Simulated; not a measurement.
# MgO (Periclase) (100): surface energy and levels, part 2 of 2

This session takes MgO (Periclase) and sets out to cut the (100) surface, relax it and get its surface energy and levels.

DFT r2SCAN, scalar-relativistic, plane waves, PAW. Earlier steps stand in the parts before.

## (5) All atoms of the slab relaxed

The COD entry's cell or inner coordinates are ideal or old and differ from later refinements, so a difference from it is no clean test against experiment.

The input, input.yaml:

```yaml
crystal:
  lattice:
    - [2.972915038, 0.0, 0.0]
    - [0.0, 2.972915038, 0.0]
    - [0.0, 0.0, 27.6130102997]
  atoms:
    - { symbol: Mg, position: [0.5, 0.5, 0.2716110963] }
    - { symbol: O, position: [0.0, 0.0, 0.2716110963] }
    - { symbol: Mg, position: [0.0, 0.0, 0.3477407309] }
    - { symbol: O, position: [0.5, 0.5, 0.3477407309] }
    - { symbol: Mg, position: [0.5, 0.5, 0.4238703654] }
    - { symbol: O, position: [0.0, 0.0, 0.4238703654] }
    - { symbol: Mg, position: [0.0, 0.0, 0.5] }
    - { symbol: O, position: [0.5, 0.5, 0.5] }
    - { symbol: Mg, position: [0.5, 0.5, 0.5761296346] }
    - { symbol: O, position: [0.0, 0.0, 0.5761296346] }
    - { symbol: Mg, position: [0.0, 0.0, 0.6522592691] }
    - { symbol: O, position: [0.5, 0.5, 0.6522592691] }
    - { symbol: Mg, position: [0.5, 0.5, 0.7283889037] }
    - { symbol: O, position: [0.0, 0.0, 0.7283889037] }
basis:
  ecutwfc: 500
kpoints:
  mp_grid: { grid: [9, 9, 1] }
hamiltonian:
  xc: r2scan
scf:
  occupations: { method: gaussian, width: 0.05 }
output:
  forces: true
  eigenvalues: true
relax:
  adjacent_minimum: "off"
  f_tol: 0.02
  max_steps: 60
efield:
  axis: 3
  dipole_correction: true
```

On the command line:

```console
> dft run input.yaml --threads 1 --pin off --max-ram 2560MiB --backend cpu --events-out ev --progress --plain --runs-dir out
```

Log:

```text
Warning: RAYON_NUM_THREADS=1 ignored (pool sized by the plan → 1); use --threads N
Engine: dft, aarch64-unknown-linux-gnu
Pseudopotentials: kind: paw
Pseudopotential: Mg, paw, valence charge 10, recommended cutoff 500 eV (meta_gga), Mg.paw
Pseudopotential: O, paw, valence charge 6, recommended cutoff 500 eV (meta_gga), O.paw
Functional definition: r2SCAN
  parameter k0 = 0.174
  parameter k1 = 0.065
  parameter a1 = 4.9479
  exchange = r2scan_x(k0 = k0, k1 = k1, a1 = a1)
  correlation = r2scan_c
Crystal: 14 atoms, lattice volume = 244.050 Å³
Basis set: ecut = 500 eV, 6237 PW (Γ), exchange–correlation on 96×96×864 points (64 copies of the dense FFT grid, shifted against one another)
Bands: 70, of which v1, the nominal top of the filled ones, is band 56 counted from 1 (55 counted from 0)
Symmetry: 8 space group operations
k-points: 15 of 81
Non-local potential: Mg, projectors of the file, l = 0: 3, l = 1: 2, l = 2: 1
Non-local potential: O, projectors of the file, l = 0: 2, l = 1: 2, l = 2: 1
PAW form: soft (Blöchl's): semilocal exchange-correlation on the pseudo side does not see the compensation charge
PAW frozen core: Mg, regenerated for the run's functional (the file was generated under x = pbe(κ = 0.804, μ = 0.2195149727645171), c = pbe(β = 0.06672455060314922))
PAW frozen core: O, regenerated for the run's functional (the file was generated under x = pbe(κ = 0.804, μ = 0.2195149727645171), c = pbe(β = 0.06672455060314922))
PAW one-centre angular grid: Mg, 302 points (default); XC on 224 Gauss nodes
PAW one-centre angular grid: O, 302 points (default); XC on 160 Gauss nodes
Initial density: superposition of atomic densities (neutral atoms: chi_scale 0, normalization atom), corrected by the library's trained network
Initial wavefunctions: pseudopotential atomic-orbital guess
Functional: x = r2scan, c = r2scan; τ floored in thin density (d = 2e-4 eV/Å³)
SCF iter   1: F=—  HF=-17486.566194 eV  |F-HF|=—  |Δ(HF+E_count)|=         —  Δρ=7.47e-3  dr2=1.09e-1  dr2_τ=4.81e-1  ethr=1.77e-3  p=0.000 e·Å  D=9.34e-14 V/Å  ΔV_dip=-0.00 eV  dr2_dipole=1.58e-8  V_vac-E_F(+/−)=3.66/3.66 eV  ⟨swp⟩=9.1  Hψ=4817  notcnv=0  defer=33
efield: sawtooth ramp at fractional position 0.9500 (placed from the atoms, in the widest stretch of the axis that holds none; the zero of the levels goes with the place), width 0.1000; the density the first Hamiltonian is built on has a dipole p = 0.000 e·Å; the dipole correction subtracts the counter field D = 9.34e-14 V/Å, which shifts the + side's vacuum level by -0.00 eV against the − side's; the planar-averaged density in the ramp window peaks in size at 6.2e-5 e/Å³
preconditioner: auto → Resta (q_TF=auto, 2.396 Å⁻¹)  ε∞=2.3  [insulator: Δε(μ)=4.341 eV  Ē_g=15.458 eV  σ=0.050 eV  W_gap=1.00  n_scr=56 (ndim 8)  ℏωp=17.8 eV  f_vac=0.442  D(μ)=0.00/eV (n_scr^D=0)  ε∞_Penn≈2.3  vacuum switching on, ρ_ref=1.7e-2 e/Å³]
SCF iter   2: F=—  HF=-17487.119530 eV  |F-HF|=—  |Δ(HF+E_count)|=   5.53e-1  Δρ=3.89e-3  dr2=2.46e-2  dr2_τ=1.49e-3  ethr=9.75e-5  p=-0.000 e·Å  D=-3.32e-5 V/Å  ΔV_dip=0.00 eV  dr2_dipole=6.91e-9  V_vac-E_F(+/−)=3.33/3.33 eV  ⟨swp⟩=3.1  Hψ=2207  notcnv=0  defer=117
SCF iter   3: F=—  HF=-17487.118663 eV  |F-HF|=—  |Δ(HF+E_count)|=   8.67e-4  Δρ=1.24e-3  dr2=1.58e-3  dr2_τ=2.44e-4  ethr=2.19e-5  p=0.000 e·Å  D=1.66e-5 V/Å  ΔV_dip=-0.00 eV  dr2_dipole=1.46e-9  V_vac-E_F(+/−)=3.10/3.10 eV  ⟨swp⟩=3.9  Hψ=1913  notcnv=0  defer=117
SCF iter   4: F=—  HF=-17487.119072 eV  |F-HF|=—  |Δ(HF+E_count)|=   4.09e-4  Δρ=6.58e-4  dr2=9.36e-4  dr2_τ=1.29e-4  ethr=1.41e-6  p=-0.000 e·Å  D=-2.71e-6 V/Å  ΔV_dip=0.00 eV  dr2_dipole=6.76e-11  V_vac-E_F(+/−)=3.09/3.09 eV  ⟨swp⟩=2.7  Hψ=1655  notcnv=0  defer=117
SCF iter   5: F=—  HF=-17487.118835 eV  |F-HF|=—  |Δ(HF+E_count)|=   2.37e-4  Δρ=8.69e-5  dr2=1.45e-5  dr2_τ=1.31e-6  ethr=8.36e-7  p=0.000 e·Å  D=7.76e-7 V/Å  ΔV_dip=-0.00 eV  dr2_dipole=9.42e-13  V_vac-E_F(+/−)=3.07/3.07 eV  ⟨swp⟩=2.0  Hψ=1413  notcnv=0  defer=117
SCF iter   6: F=-17487.118847 eV  HF=-17487.118849 eV  |F-HF|=1.74e-6  |Δ(HF+E_count)|=   1.38e-5  Δρ=4.05e-5  dr2=3.25e-6  dr2_τ=3.70e-7  ethr=8.93e-9  p=0.000 e·Å  D=1.60e-6 V/Å  ΔV_dip=-0.00 eV  dr2_dipole=1.45e-11  V_vac-E_F(+/−)=3.06/3.06 eV  ⟨swp⟩=20.5  Hψ=6005  notcnv=0
SCF 1 converged in 6 iterations: F = -17487.118847 eV  dr2 = 3.25e-6
relax step   1: F+E_penalty+E_count = -17487.11884704 eV  Δ(F+E_penalty+E_count) = +0.000e0 eV  max|allowed force component| = 4.392e-1 eV/Å  Δτ_max = 0.0000 Å  (6 SCF iters, dr2 threshold 1.00e-5 eV, accepted)
[... 11 lines left out ...]
relax step   2: F+E_penalty+E_count = -17487.13693652 eV  Δ(F+E_penalty+E_count) = -1.809e-2 eV  max|allowed force component| = 1.034e-1 eV/Å  Δτ_max = 0.0214 Å  (5 SCF iters, dr2 threshold 1.21e-5 eV, accepted)
[... 7 lines left out ...]
relax step   3: F+E_penalty+E_count = -17487.13776561 eV  Δ(F+E_penalty+E_count) = -8.291e-4 eV  max|allowed force component| = 2.111e-2 eV/Å  Δτ_max = 0.0035 Å  (4 SCF iters, dr2 threshold 6.69e-7 eV, accepted)
[... 7 lines left out ...]
relax step   4: F+E_penalty+E_count = -17487.13779249 eV  Δ(F+E_penalty+E_count) = -2.688e-5 eV  max|allowed force component| = 8.410e-4 eV/Å  Δτ_max = 0.0008 Å  (4 SCF iters, accepted)
iter 1 solved again at ethr=4.32e-11 eV; its pass at ethr=3.10e-3 eV (dr2=4.84e-8 eV) is discarded
SCF iter   1: F=—  HF=-17487.137792 eV  |F-HF|=—  |Δ(HF+E_count)|=         —  Δρ=5.63e-6  dr2=4.84e-8  dr2_τ=6.12e-9  ethr=4.32e-11  p=-0.000 e·Å  D=-1.17e-7 V/Å  ΔV_dip=0.00 eV  dr2_dipole=6.58e-14  V_vac-E_F(+/−)=3.27/3.27 eV  ⟨swp⟩=1.0  Hψ=3649  notcnv=0
efield: sawtooth ramp at fractional position 0.9500 (kept from the solve that this one continues, or follows in the run), width 0.1000; the density the first Hamiltonian is built on has a dipole p = -0.000 e·Å; the dipole correction subtracts the counter field D = -1.17e-7 V/Å, which shifts the + side's vacuum level by +0.00 eV against the − side's; the planar-averaged density in the ramp window peaks in size at 2.9e-6 e/Å³
preconditioner: auto → Resta (q_TF=auto, 2.396 Å⁻¹)  ε∞=2.3  [insulator: Δε(μ)=4.328 eV  Ē_g=15.357 eV  σ=0.050 eV  W_gap=1.00  n_scr=56 (ndim 8)  ℏωp=17.8 eV  f_vac=0.443  D(μ)=0.00/eV (n_scr^D=0)  ε∞_Penn≈2.3  vacuum switching on, ρ_ref=1.7e-2 e/Å³]
SCF iter   2: F=-17487.137792 eV  HF=-17487.137792 eV  |F-HF|=4.25e-9  |Δ(HF+E_count)|=   4.65e-9  Δρ=2.71e-6  dr2=1.09e-8  dr2_τ=1.24e-9  ethr=4.32e-11  p=-0.000 e·Å  D=-1.86e-7 V/Å  ΔV_dip=0.00 eV  dr2_dipole=9.04e-15  V_vac-E_F(+/−)=3.27/3.27 eV  ⟨swp⟩=6.5  Hψ=3814  notcnv=0
SCF 5 converged in 2 iterations: F = -17487.137792 eV  dr2 = 1.09e-8
SCF converged after 2 iterations
Free energy (F): -17487.137792 eV
Harris-Foulkes:  -17487.137792 eV  (|F-HF|=4.25e-9)
Internal energy: -17487.137792 eV  (E = F + TS)
E sigma→0 (E₀):  -17487.137792 eV
Fermi energy:    3.774093 eV
Dipole field:    D = -0.000000 V/Å  (p = -0.000000 e·Å, saw-weighted, corrected)
Work function:   Φ+ = 3.2748 eV   Φ− = 3.2747 eV
Levels:          The Fermi level and band energies are counted from a zero that moves with the ramp; work functions are not
--- Per-component energies (eV) ---
  E_band       = -2868.345323
  E_kinetic    = 1791.402540
  E_local      = -142538.057941  (includes V_loc(G=0)·N_el)
  E_nonlocal   = 997.709495
  E_hartree    = 69205.337043
  E_xc         = -720.613816
  E_vxc        = -1040.755792  (∫ρ·V_xc dr)
  E_paw        = -3191.937188  (= ΣΔE_a)
  E_vpaw       = -557.223948  (= ΣTr[D̂ρ^β])
  E_aug_tail   = 0.007396  (compensation charges beyond the density's cutoff)
  E_vtau       = 67.900234  (kinetic-family band-sum trace: ∫τ·v_τ [+ j·A + Jᵃ·Aᵃ] dr)
  E_efield     = 0.000000  (sawtooth field / dipole correction)
  E_vefield    = -0.000000  (∫n·V_field dr)
  E_ewald      = 56969.421723
  E_core_change = -0.407043  (= ΣΔE_core)
  E_smearing   = -0.000000  (= −TS)
  E_closure    = -0.000000  (closes the sum)
  Σ components = -17487.137792   (vs F -17487.137792, Δ=0.00e0)
--- Forces (eV/Å), atoms counted from 1 ---
  atom   1  Mg     0.00000000     0.00000000     0.00018082
  atom   2  O      0.00000000     0.00000000     0.00083231
  atom   3  Mg    -0.00000000     0.00000000    -0.00026580
  atom   4  O     -0.00000000    -0.00000000    -0.00076660
  atom   5  Mg     0.00000000     0.00000000     0.00010125
  atom   6  O     -0.00000000     0.00000000    -0.00073006
  atom   7  Mg     0.00000000     0.00000000     0.00000076
  atom   8  O     -0.00000000     0.00000000    -0.00000048
  atom   9  Mg    -0.00000000     0.00000000    -0.00009894
  atom  10  O      0.00000000     0.00000000     0.00072817
  atom  11  Mg     0.00000000     0.00000000     0.00026840
  atom  12  O      0.00000000    -0.00000000     0.00076465
  atom  13  Mg    -0.00000000     0.00000000    -0.00017926
  atom  14  O     -0.00000000     0.00000000    -0.00083477
  max |Σ_I F_I| component: 4.47e-7 eV/Å
--- Band table (eV; the first three rows and the last of 15) ---
  k-point 0: bands = ["-73.6635", "-73.6635", "-73.2866", "-73.2823", "-73.2813", "-73.2766", "-73.2754", "-38.8519", "-38.8519", "-38.7167", "-38.7167", "-38.7167", "-38.7167", "-38.4329", "-38.4175", "-38.4011", "-38.3922", "-38.3922", "-38.3860", "-38.3860", "-38.3813", "-38.3813", "-38.3813", "-38.3714", "-38.3714", "-38.3696", "-38.3668", "-38.3668", "-16.5459", "-16.3440", "-16.0297", "-15.6595", "-15.3387", "-15.1189", "-15.0704", "-2.3589", "-1.9992", "-1.4041", "-0.6441", "0.1184", "0.2969", "0.2969", "0.4583", "0.4583", "0.7211", "0.7211", "0.7989", "1.0454", "1.0454", "1.3358", "1.3358", "1.3630", "1.5337", "1.5337", "1.6100", "1.6100", "5.9378", "5.9820", "7.2867", "7.8671", "7.9829", "9.1063", "9.1750", "10.5492", "10.6515", "11.8105", "11.9303", "12.1521", "12.2410", "12.7272"]
[... 3 lines left out ...]
--- Relaxed structure (4 steps of the walk, 4 accepted, 0 SCFs on fresh bases) ---
  F+E_penalty+E_count = -17487.13779249 eV   max|allowed force component| = 8.410e-4 eV/Å
  atoms:
    - { symbol: Mg, position: [0.5, 0.5, 0.2723567118844896] }
    - { symbol: O, position: [-1.4895673457455437e-18, -1.4460388923908118e-37, 0.27078566561871914] }
    - { symbol: Mg, position: [-2.7748237015782005e-19, -1.4460388923908118e-37, 0.3475869664780711] }
    - { symbol: O, position: [0.5, 0.5, 0.3478431826756982] }
    - { symbol: Mg, position: [0.5, 0.5, 0.42388538168414197] }
    - { symbol: O, position: [-4.381120113822402e-20, -1.4460388923908118e-37, 0.42384608780710936] }
    - { symbol: Mg, position: [-4.328342627721058e-24, 6.1456652926609515e-37, 0.499999997601487] }
    - { symbol: O, position: [0.5, 0.5, 0.4999999985717361] }
    - { symbol: Mg, position: [0.5, 0.5, 0.5761146129728424] }
    - { symbol: O, position: [4.3810635703774644e-20, 3.61509723097703e-37, 0.5761539118795602] }
    - { symbol: Mg, position: [2.774773689790165e-19, -1.4460388923908118e-37, 0.6524130307505697] }
    - { symbol: O, position: [0.5, 0.5, 0.6521568196208977] }
    - { symbol: Mg, position: [0.5, 0.5, 0.7276432897490306] }
    - { symbol: O, position: [1.4895823678491118e-18, -1.4460388923908118e-37, 0.7292143427056479] }
```

Wall time 6.5 min (1 thread of Arm Neoverse N1, shared host); peak memory 0.96 GiB.

The steps of the relaxation:

```
step  E - E(step 1) (eV/cell)  largest force component (eV/Å)
   1                   0.0000                          0.4392
   2                  -0.0181                          0.1034
   3                  -0.0189                          0.0211
   4                  -0.0189                          0.0008
```

Step 1 is the start.

This gives gap on the mesh 4.33 eV; ionisation potential 5.44 eV; electron affinity 1.11 eV.

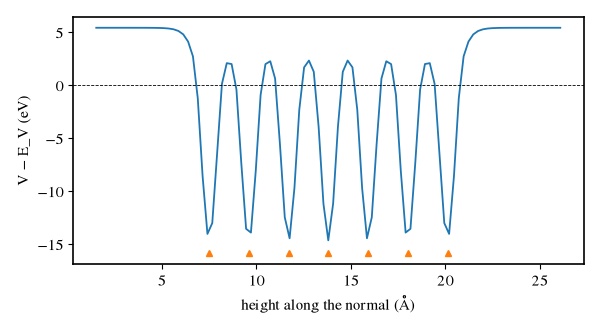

Plane-averaged electrostatic potential energy of an electron across the slab, counted from the valence-band top; triangles mark the atomic planes. The flat parts are the vacuum levels.

## (6) What the (100) slab gives

The surface energy is (E_slab − N·E_bulk) / 2A, with N = 14 atoms and A = 8.84 Å².

|  | as cut | relaxed |
| --- | --- | --- |
| surface energy, mean of both faces | 1.11 J/m² | 1.09 J/m² |
| gap of the slab on the mesh | 3.97 eV | 4.33 eV |
| bulk valence top under the vacuum level | 5.01 eV | 5.44 eV |
| bulk conduction bottom under the vacuum level | -0.67 eV | -0.25 eV |
| dipole along +c (e·Å/cell) | 0.000 | 0.000 |

The bulk's band edges are placed through the mean potential in the slab's middle.

Spacings of the planes, from the bottom up:

```
plane  atoms  spacing to the next, as cut (Å)  relaxed (Å)  change (%)  rumpling (Å)
    1    MgO                            2.102        2.103         0.0         0.043
    2    MgO                            2.102        2.103         0.0         0.007
    3    MgO                            2.102        2.102         0.0         0.001
    4    MgO                            2.102        2.102         0.0         0.000
    5    MgO                            2.102        2.103         0.0         0.001
    6    MgO                            2.102        2.103         0.0         0.007
    7    MgO                                                                   0.043
```

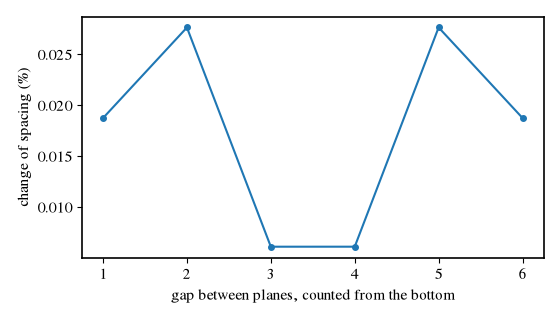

Change of each interlayer spacing on relaxation.

## (7) Outcome

What follows sums up all 2 parts.

| quantity | value |
| --- | --- |
| surface energy, (100), cut with MgO on top | 1.09 J/m² |
| bulk valence top under the vacuum level, (100), cut with MgO on top | 5.44 eV |

In words: On (100) the top spacing stays within 0.3 %, and relaxation gains 0.017 J/m² a face.
